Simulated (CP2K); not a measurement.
# C6HF5 (pentafluorobenzene), step by step, part 2 of 2

CP2K 2026.2. The steps go on from the part before.

## 3. A short trajectory at AM1 (LANGEVIN dynamics) (run 2)

The input, gas.inp:

```
&GLOBAL
    PROJECT_NAME gas
    RUN_TYPE MD
    PRINT_LEVEL LOW
    SEED 9952
&END GLOBAL

&FORCE_EVAL
    METHOD QS
    &DFT
        &QS
            METHOD AM1
            EPS_DEFAULT 1.0E-10
            &SE
                &COULOMB
                    CUTOFF [angstrom] 50
                    RC_RANGE [angstrom] 0
                &END COULOMB
                &EXCHANGE
                    CUTOFF [angstrom] 50
                    RC_RANGE [angstrom] 0
                &END EXCHANGE
            &END SE
        &END QS
        &POISSON
            PERIODIC NONE
            POISSON_SOLVER ANALYTIC
        &END POISSON
        &SCF
            SCF_GUESS ATOMIC
            EPS_SCF 1.0E-06
            MAX_SCF 150
            ADDED_MOS 2
            &DIAGONALIZATION
                ALGORITHM STANDARD
            &END DIAGONALIZATION
            &MIXING
                METHOD DIRECT_P_MIXING
                ALPHA 0.4
            &END MIXING
        &END SCF
        &PRINT
            &MOMENTS
                PERIODIC F
                REFERENCE COM
                MAX_MOMENT 1
            &END MOMENTS
            &MULLIKEN OFF
            &END MULLIKEN
            &HIRSHFELD OFF
            &END HIRSHFELD
        &END PRINT
    &END DFT
    &SUBSYS
        &CELL
            ABC 20.6 20.8 18.6
            PERIODIC NONE
        &END CELL
        &COORD
            F     12.431538     8.590941     9.334685
            C     11.417573     9.482658     9.314778
            C     11.576693    10.709255     8.656534
            C     10.525362    11.635272     8.635134
            F     10.679954    12.817158     8.000364
            C      9.293902    11.342250     9.276580
            F      8.282726    12.234802     9.255047
            C      9.132499    10.102141     9.942208
            F      7.966950     9.812644    10.555211
            C     10.195738     9.166236     9.963576
            F     10.044203     7.984865    10.596812
            H     12.528614    10.945781     8.155954
        &END COORD
        &TOPOLOGY
            &CENTER_COORDINATES
            &END CENTER_COORDINATES
        &END TOPOLOGY
    &END SUBSYS
&END FORCE_EVAL

! ionic moves
&MOTION
    &MD
        ENSEMBLE LANGEVIN
        STEPS 80
        TIMESTEP 1
        TEMPERATURE 100
        &LANGEVIN
            GAMMA 0.01
        &END LANGEVIN
    &END MD
    &PRINT
        &TRAJECTORY
            &EACH
                MD 1
            &END EACH
        &END TRAJECTORY
        &FORCES ON
            &EACH
                MD 1
            &END EACH
        &END FORCES
        &RESTART OFF
        &END RESTART
        &RESTART_HISTORY OFF
        &END RESTART_HISTORY
    &END PRINT
&END MOTION
```

Launch:

```console
OMP_NUM_THREADS=1 cp2k.psmp -i gas.inp > gas.out 2>&1
```

Log:

```text
CP2K| version string:                                       CP2K version 2026.2
 CP2K| Input file name                                                   gas.inp

 GLOBAL| Basis set file name                                           BASIS_SET
 GLOBAL| Potential file name                                           POTENTIAL
 GLOBAL| Coordinate file name                                      __STD_INPUT__
 GLOBAL| Method name                                                        CP2K
 GLOBAL| Project name                                                        gas
 GLOBAL| Run type                                                             MD
 GLOBAL| FFT library                                                       FFTW3
 GLOBAL| Diagonalization library                                       ScaLAPACK
 GLOBAL| Global print level                                                  LOW
 GLOBAL| Total number of message passing processes                             1
 GLOBAL| Number of threads for this process                                    1
 GLOBAL| CPU model name                          Intel(R) Xeon(R) Platinum 8488C

 GENERATE|  Preliminary Number of Bonds generated:                             0
 GENERATE|  Achieved consistency in connectivity generation.

                                   2008 - 2015

 SEMIEMPIRICAL|                             Coulomb Integral cutoff/taper values
 SEMIEMPIRICAL| Cutoff [a.u.]                                             94.486
 SEMIEMPIRICAL| Taper  [a.u.]                                             94.486
 SEMIEMPIRICAL| Range  [a.u.]                                              0.000

 SEMIEMPIRICAL|                            Exchange Integral cutoff/taper values
 SEMIEMPIRICAL| Cutoff [a.u.]                                             94.486
 SEMIEMPIRICAL| Taper  [a.u.]                                             94.486
 SEMIEMPIRICAL| Range  [a.u.]                                              0.000

 TOTAL NUMBERS AND MAXIMUM NUMBERS

  Total number of            - Atomic kinds:                                   3
                             - Atoms:                                         12
                             - Shell sets:                                    23
                             - Shells:                                        23
                             - Primitive Cartesian functions:                138
                             - Cartesian basis functions:                     45
                             - Spherical basis functions:                     45

  Maximum angular momentum of the orbital basis functions:                     1

 SCF PARAMETERS         Density guess:                                    ATOMIC
                        --------------------------------------------------------
                        max_scf:                                             150
                        max_scf_history:                                       0
                        max_diis:                                              4
                        --------------------------------------------------------
                        eps_scf:                                        1.00E-06
                        eps_scf_history:                                0.00E+00
                        eps_diis:                                       1.00E-01
                        eps_eigval:                                     1.00E-05
                        --------------------------------------------------------
                        level_shift [a.u.]:                             0.000000
                        added MOs                                         2    0
                        --------------------------------------------------------
                        Mixing method:                           DIRECT_P_MIXING
                        --------------------------------------------------------
                        No outer SCF

 LD| Parameters for Langevin dynamics
 LD| Gamma [1/fs]                                                      1.000E-02
 LD| Noisy Gamma [1/fs]                                                0.000E+00
 LD| Shadow Gamma [1/fs]                                               0.000E+00
 LD| Variance [a.u.]                                                   6.334E-06

 MD_PAR| Molecular dynamics protocol (MD input parameters)
 MD_PAR| Ensemble type                                                  LANGEVIN
 MD_PAR| Number of time steps                                                 80
 MD_PAR| Time step [fs]                                                 1.000000
 MD_PAR| Temperature [K]                                              100.000000
 MD_PAR| Temperature tolerance [K]                                      0.000000
 MD_PAR| Print MD information every                                    1 step(s)
 MD_PAR| File type   Print frequency [steps]                          File names
 MD_PAR| Coordinates          1                                    gas-pos-1.xyz
 MD_PAR| Velocities           1                                    gas-vel-1.xyz
 MD_PAR| Energies             1                                       gas-1.ener
 MD_PAR| Dump                20                                    gas-1.restart

[... 56 lines left out ...]
  *** SCF run converged in    16 steps ***
[... 57 lines left out ...]
  *** SCF run converged in    11 steps ***
[... 60 lines left out ...]
  *** SCF run converged in    10 steps ***
[... 60 lines left out ...]
  *** SCF run converged in    10 steps ***
[... 60 lines left out ...]
  *** SCF run converged in    10 steps ***
[... 60 lines left out ...]
  *** SCF run converged in    10 steps ***
[... 60 lines left out ...]
  *** SCF run converged in    10 steps ***
[... 59 lines left out ...]
  *** SCF run converged in     9 steps ***
[... 60 lines left out ...]
  *** SCF run converged in    10 steps ***
[... 60 lines left out ...]
  *** SCF run converged in    10 steps ***
[... 60 lines left out ...]
  *** SCF run converged in    10 steps ***
[... 60 lines left out ...]
  *** SCF run converged in    10 steps ***
[... 60 lines left out ...]
  *** SCF run converged in    10 steps ***
[... 60 lines left out ...]
  *** SCF run converged in    10 steps ***
[... 60 lines left out ...]
  *** SCF run converged in    10 steps ***
[... 60 lines left out ...]
  *** SCF run converged in    10 steps ***
[... 60 lines left out ...]
  *** SCF run converged in    10 steps ***
[... 60 lines left out ...]
  *** SCF run converged in    10 steps ***
[... 59 lines left out ...]
  *** SCF run converged in     9 steps ***
[... 60 lines left out ...]
  *** SCF run converged in    10 steps ***
[... 60 lines left out ...]
  *** SCF run converged in    10 steps ***
[... 60 lines left out ...]
  *** SCF run converged in    10 steps ***
[... 37 lines left out ...]
  *** SCF run converged in    10 steps ***
[... 60 lines left out ...]
  *** SCF run converged in    10 steps ***
[... 60 lines left out ...]
  *** SCF run converged in    10 steps ***
[... 60 lines left out ...]
  *** SCF run converged in    10 steps ***
[... 60 lines left out ...]
  *** SCF run converged in    10 steps ***
[... 60 lines left out ...]
  *** SCF run converged in    10 steps ***
[... 62 lines left out ...]
  *** SCF run converged in    12 steps ***
[... 62 lines left out ...]
  *** SCF run converged in    12 steps ***
[... 62 lines left out ...]
  *** SCF run converged in    12 steps ***
[... 62 lines left out ...]
  *** SCF run converged in    12 steps ***
[... 60 lines left out ...]
  *** SCF run converged in    10 steps ***
[... 60 lines left out ...]
  *** SCF run converged in    10 steps ***
[... 60 lines left out ...]
  *** SCF run converged in    10 steps ***
[... 60 lines left out ...]
  *** SCF run converged in    10 steps ***
[... 60 lines left out ...]
  *** SCF run converged in    10 steps ***
[... 60 lines left out ...]
  *** SCF run converged in    10 steps ***
[... 60 lines left out ...]
  *** SCF run converged in    10 steps ***
[... 60 lines left out ...]
  *** SCF run converged in    10 steps ***
[... 60 lines left out ...]
  *** SCF run converged in    10 steps ***
[... 60 lines left out ...]
  *** SCF run converged in    10 steps ***
[... 60 lines left out ...]
  *** SCF run converged in    10 steps ***
[... 60 lines left out ...]
  *** SCF run converged in    10 steps ***
[... 1 line left out ...]
  Core-core repulsion energy [eV]:                           7925.08661095629850
  Core Hamiltonian energy [eV]:                             -5265.24111470239222
  Two-electron integral energy [eV]:                       -11733.20384845722583
  Electronic energy [eV]:                                  -11131.84303893100514

  Total energy [eV]:                                        -3206.75642797470709

  Atomic reference energy [eV]:                              3198.56214881900814
  Heat of formation [kcal/mol]:                              -188.96458138955174

 SE_DIPOLE| Dipole type                                             non-periodic
 SE_DIPOLE| Moment [a.u.]          -0.47102133      -0.12791079       0.19351527
 SE_DIPOLE| Moment [Debye]         -1.19721669      -0.32511676       0.49186671
 SE_DIPOLE| Derivative [a.u.]      -0.00000455      -0.00005292      -0.00010970

 ENERGY| Total FORCE_EVAL ( QS ) energy [hartree]           -117.846135458565300

 MD| ***************************************************************************
 MD| Step number                                                              79
 MD| Time [fs]                                                         79.000000
 MD| Conserved quantity [hartree]                            -0.117840071241E+03
 MD| ---------------------------------------------------------------------------
 MD|                                          Instantaneous             Averages
 MD| CPU time per MD step [s]                      0.034831             0.056853
 MD| Energy drift per atom [K]           0.169287044264E+03   0.999186495040E+02
 MD| Potential energy [hartree]         -0.117846135459E+03  -0.117848083896E+03
 MD| Kinetic energy [hartree]            0.606421711569E-02   0.537536793518E-02
 MD| Temperature [K]                             127.661735           113.160328
 MD| ***************************************************************************
 MD| Estimated peak process memory after this step [MiB]                     190

 --------------------------
 MD STEP:           80 / 80
 --------------------------

 Extrapolation method: ASPC

 Number of electrons:                                                         60
 Number of occupied orbitals:                                                 30
 Number of molecular orbitals:                                                32

 Number of orbital functions:                                                 45
 Number of independent orbital functions:                                     45

 SCF WAVEFUNCTION OPTIMIZATION

  Step     Update method      Time    Convergence         Total energy    Change
  ------------------------------------------------------------------------------
     1 P_Mix/Diag. 0.40E+00    0.0     0.00196557      -117.8465674410 -1.18E+02
     2 P_Mix/Diag. 0.40E+00    0.0     0.00139763      -117.8465756094 -8.17E-06
     3 DIIS/Diag.  0.10E-03    0.0     0.00170838      -117.8465816181 -6.01E-06
     4 DIIS/Diag.  0.10E-03    0.0     0.00026882      -117.8465946990 -1.31E-05
     5 DIIS/Diag.  0.14E-03    0.0     0.00016674      -117.8465943803  3.19E-07
     6 DIIS/Diag.  0.12E-03    0.0     0.00101622      -117.8465945837 -2.03E-07
     7 DIIS/Diag.  0.69E-05    0.0     0.00006231      -117.8465951574 -5.74E-07
     8 DIIS/Diag.  0.12E-05    0.0     0.00000734      -117.8465951596 -2.18E-09
     9 DIIS/Diag.  0.34E-06    0.0     0.00000279      -117.8465951597 -8.37E-11
    10 DIIS/Diag.  0.14E-06    0.0     0.00000056      -117.8465951597 -1.05E-11

  *** SCF run converged in    10 steps ***

  Core-core repulsion energy [eV]:                           7925.15133538642385
  Core Hamiltonian energy [eV]:                             -5265.24645221670016
  Two-electron integral energy [eV]:                       -11733.34764049843943
  Electronic energy [eV]:                                  -11131.92027246592079

  Total energy [eV]:                                        -3206.76893707949603

  Atomic reference energy [eV]:                              3198.56214881900814
  Heat of formation [kcal/mol]:                              -189.25304822172663

 SE_DIPOLE| Dipole type                                             non-periodic
 SE_DIPOLE| Moment [a.u.]          -0.47642948      -0.12970050       0.19060935
 SE_DIPOLE| Moment [Debye]         -1.21096285      -0.32966577       0.48448058
 SE_DIPOLE| Derivative [a.u.]      -0.00005540      -0.00003949      -0.00008299

 ENERGY| Total FORCE_EVAL ( QS ) energy [hartree]           -117.846595159727002

 MD| ***************************************************************************
 MD| Step number                                                              80
 MD| Time [fs]                                                         80.000000
 MD| Conserved quantity [hartree]                            -0.117840158143E+03
 MD| ---------------------------------------------------------------------------
 MD|                                          Instantaneous             Averages
 MD| CPU time per MD step [s]                      0.036172             0.056594
 MD| Energy drift per atom [K]           0.167000276849E+03   0.100757169846E+03
 MD| Potential energy [hartree]         -0.117846595160E+03  -0.117848065286E+03
 MD| Kinetic energy [hartree]            0.643701703575E-02   0.538863854893E-02
 MD| Temperature [K]                             135.509786           113.439696
 MD| ***************************************************************************
 MD| Estimated peak process memory after this step [MiB]                     190

 MEMORY| Estimated peak process memory [MiB]                                 190

 -------------------------------------------------------------------------------
 -                                                                             -
 -                                T I M I N G                                  -
 -                                                                             -
 -------------------------------------------------------------------------------
 SUBROUTINE                       CALLS  ASD         SELF TIME        TOTAL TIME
                                MAXIMUM       AVERAGE  MAXIMUM  AVERAGE  MAXIMUM
 CP2K                                 1  1.0    0.006    0.006    4.550    4.550
 qs_mol_dyn_low                       1  2.0    0.010    0.010    4.535    4.535
 qs_forces                           81  4.0    0.009    0.009    4.153    4.153
 velocity_verlet                     80  3.0    0.018    0.018    4.086    4.086
 qs_energies                         81  5.0    0.006    0.006    3.646    3.646
 scf_env_do_scf                      81  6.0    0.004    0.004    3.244    3.244
 scf_env_do_scf_inner_loop          820  7.0    0.081    0.081    3.239    3.239
 qs_scf_new_mos                     820  8.0    0.015    0.015    2.305    2.305
 calculate_dm_sparse                900  9.0    0.010    0.010    1.267    1.267
 cp_dbcsr_plus_fm_fm_t              900 10.0    0.021    0.021    1.252    1.252
 rebuild_ks_matrix                  901  8.7    0.003    0.003    0.930    0.930
 build_se_fock_matrix               901  9.7    0.019    0.019    0.927    0.927
 dbcsr_multiply_generic             900 11.0    0.047    0.047    0.906    0.906
 qs_ks_update_qs_env                820  8.0    0.006    0.006    0.711    0.711
 build_fock_matrix_coulomb          901 10.7    0.314    0.314    0.603    0.603
 -------------------------------------------------------------------------------

 -------------------------------------------------------------------------------
```

Run time: 5.7 s. Hardware: 1 thread of Intel Xeon Platinum 8488C (Sapphire Rapids), shared host; peak memory 0.19 GiB.

The path in brief:

```
step  potential energy change (eV)  largest force (eV/Å)  temperature (K)
   0                        0.0000                0.0052              100
   4                        0.0452                1.5548               76
   8                        0.0523                1.3201               73
  12                        0.0535                1.0761               91
  16                        0.0904                2.0031               70
  20                        0.0621                1.0591              112
  24                        0.0698                1.4792              105
  28                        0.0871                1.5964               97
  32                        0.0804                1.9897              111
  36                        0.0627                1.3746              121
  40                        0.0838                1.8190              110
  44                        0.0748                1.5280              125
  48                        0.0808                1.5308              128
  52                        0.0924                1.7665              119
  56                        0.0878                1.8601              131
  60                        0.1019                1.9846              138
  64                        0.1318                2.3362              127
  68                        0.1111                1.5853              139
  72                        0.1229                1.6440              149
  76                        0.1577                2.4226              110
  80                        0.1268                1.5525              136
```

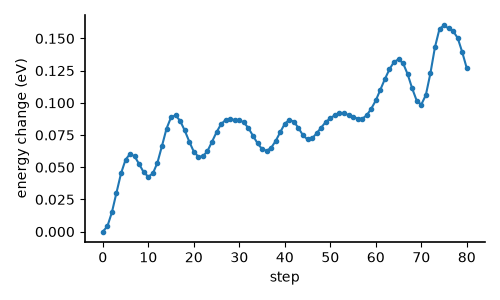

Energy along the run.

## 4. Outcome

What follows sums up all 2 parts.

```
                                      quantity            value
           run 1, AM1: total energy at the end    -117.85125 Eh
                     run 1, AM1: dipole moment           1.47 D
                 run 1, AM1: heat of formation  -192.2 kcal/mol
run 2, AM1: potential energy of the last frame    -117.84660 Eh
```

In words: The optimisation (run 1, AM1) took 5 steps. At AM1: The measured heat of formation at 298 K is -192.8 kcal/mol (CRC Handbook of Chemistry and Physics); the method is off by +0.6 kcal/mol. The run spans only 80 fs, so it is not equilibrated: the temperature averages 129 K over its second half, against 100 K at the start.
